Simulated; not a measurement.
# Run report: C₇H₅CoO₂, single-point calculation

System: C₇H₅CoO₂ (CoCp(CO)2).
Method: RHF/STO-3G.

The geometry comes from this level: PBE-D4/def2-SVP.

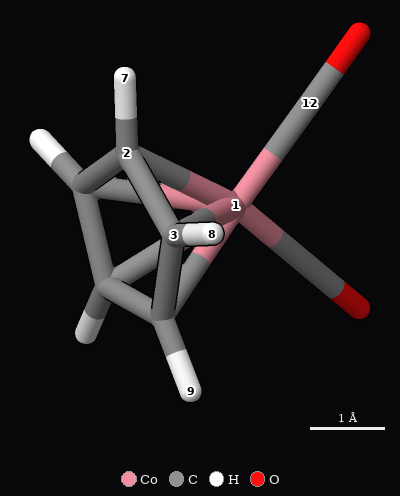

*The input geometry (stick view, seen at a tilt; atoms are numbered from 1 in the order of the input). Sticks mark near contacts.*

Bond lengths as drawn: C–C 1.42 to 1.46 Å, C–Co 1.73 to 2.12 Å, C–H 1.10 Å and C–O 1.16 Å.

**Input**
```yaml
crystal:
  periodic: [false, false, false]
  atoms:
    - {symbol: Co, position_ang: [0.005098, 0.004260, -0.709459]}
    - {symbol: C, position_ang: [1.197886, 0.092913, 0.973210]}
    - {symbol: C, position_ang: [0.453453, -1.147934, 1.006734]}
    - {symbol: C, position_ang: [-0.922707, -0.808825, 0.990532]}
    - {symbol: C, position_ang: [-1.032517, 0.643636, 0.983710]}
    - {symbol: C, position_ang: [0.277169, 1.199009, 1.014160]}
    - {symbol: H, position_ang: [2.291845, 0.175292, 0.955316]}
    - {symbol: H, position_ang: [0.880600, -2.157089, 1.008874]}
    - {symbol: H, position_ang: [-1.765462, -1.510164, 0.976970]}
    - {symbol: H, position_ang: [-1.973294, 1.207252, 0.967665]}
    - {symbol: H, position_ang: [0.538755, 2.262898, 1.026067]}
    - {symbol: C, position_ang: [1.260296, -0.021308, -1.893024]}
    - {symbol: O, position_ang: [2.112764, -0.035575, -2.686919]}
    - {symbol: C, position_ang: [-1.241173, 0.036000, -1.904381]}
    - {symbol: O, position_ang: [-2.082694, 0.059636, -2.709456]}
basis:
  gaussian: {orbitals: STO-3G}
hamiltonian: {xc: hf}
scf: {omitted_lower_state_checks: [starts]}
output: {orbitals: {seedname: orbitals}}
```

Run on 4 threads of Arm Neoverse V2, 23 GiB of memory available, shared host.

Run as:
```bash
dft run in.yaml --threads 4 --pin off --events-out ev --progress --plain --max-ram 4787MiB
```

**Log**
```
Functional definition: HF
  name "HF"
  cite "Fock, Z. Phys. 61, 126 (1930) doi:10.1007/BF01340294"
  parent pbe
  exchange = exact_x
  correlation = 0
these checks for a lower state are left out or cut short: starts
871 factors; integrals over basis functions are off by at most 6.1e-4 eV
mean field evaluation 1: about -48053.5997 eV, gradient 3.1e2 eV
mean field evaluation 2: about -48054.1061 eV, gradient 3.1e2 eV
mean field evaluation 4: about -47866.1145 eV, gradient 3.1e2 eV
mean field evaluation 8: about -48385.2465 eV, gradient 2.5e1 eV
mean field evaluation 16: about -48395.2828 eV, gradient 7.3e-1 eV
mean field evaluation 32: about -48395.2886 eV, gradient 2.9e-5 eV
mean field -48395.28857641 eV, -1778.4940516782 hartree, gradient 8.1e-6 eV, S^2 0.000000; 0 other end points of the search recorded, 0 dependent functions left out
reference -48395.28857641 eV, -1778.4940516782 hartree; 45, 45 occupied and 23, 23 virtual orbitals, 871 factors
Total energy: -48395.28857641 eV, -1778.4940516782 hartree
Checks for a lower state left out: starts
```

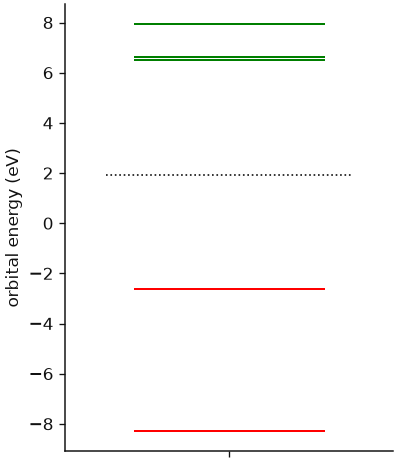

*Orbital energies near the frontier; the dotted line parts filled from empty levels, and levels within 0.02 eV of each other stand side by side.*

Highest filled −2.64 eV, lowest empty 6.50 eV, 9.14 eV apart.

**Summary**

- outcome: converged
- total energy: −48395.2886 eV
- SCF solution under orbital rotations: stable
- HOMO: −2.64 eV
- LUMO: 6.50 eV
- wall time: 1.4 s (CPU time 4.5 s)
- peak memory: 0.16 GiB
